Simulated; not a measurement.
# Simulated emission lines of GaS

GaS (space group P6₃/mmc, No. 194), with a = 3.585 Å and c = 15.500 Å. Calculated with the PBEsol functional (a plane-wave cutoff of 420 eV and 12 × 12 × 2 k-points); the density of states was taken on 12 × 12 × 4 k-points. Each emission line was made from the density of states around the emitting atom, broadened by 0.3 eV (Gaussian, full width) and by the core hole's lifetime, without transition matrix elements; energies count from the valence-band top, not from the core level.

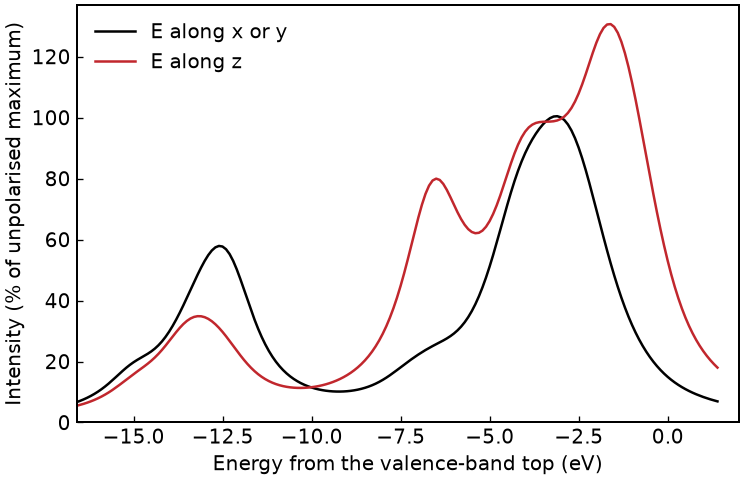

Peaks of over 60 % of a curve's maximum lie at −3.1 eV with E along x or y; −6.5 and −1.6 eV with E along z. The Ga K-beta valence line shows p states of Ga, and light polarised along an axis picks the p orbitals that point along it. The difference between the curves is the anisotropy of these orbitals in the crystal.

Cost of the run (SCF and DOS, PBEsol, GaS, 8 atoms, k-mesh 12×12×2, cutoff 420 eV, dense mesh 12×12×4): 12 s of wall time on 4 threads of Arm Neoverse V1, shared host.
